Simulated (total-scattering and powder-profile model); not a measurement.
# KFe₂Se₃: the same powder, randomly packed and textured

KFe₂Se₃ in the orthorhombic space group Cmcm, a = 9.110 Å, b = 11.433 Å and c = 5.359 Å (computed by DFT). The lines were simulated for Cu Kα₁ and Kα₂ radiation, once for crystallites that point in all directions alike and once for a sample with a preferred orientation. Lines that stand closer than their width are drawn as one, and each pattern is scaled to its own strongest.

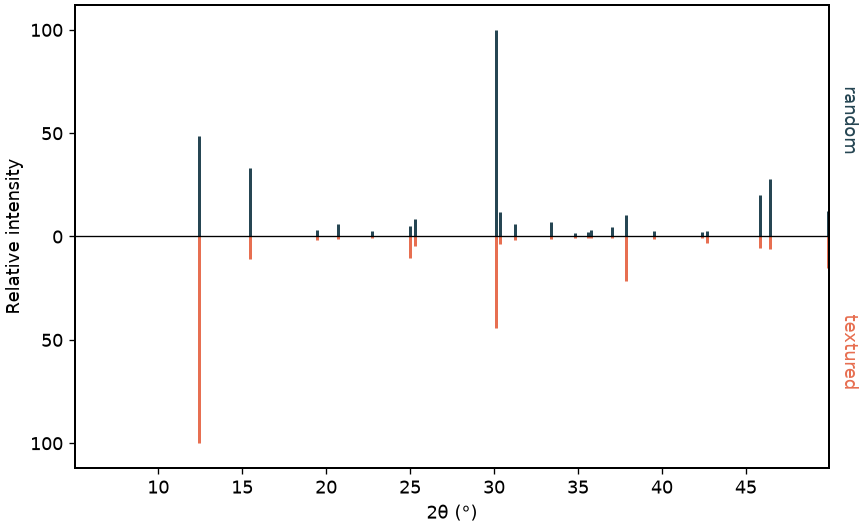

(221) at 30.1° changes most, from 100 % to 44 % of the strongest peak. The texture follows the March–Dollase function with parameter 0.5, under 1: crystallites lie mostly with (110) planes parallel to the sample's surface, as plates do, and reflections of planes near to them gain. Positions don't change, so such a pattern still fits the lattice but not the intensities that the structure alone would give. Whether KFe₂Se₃ takes this structure at room conditions isn't tested here.
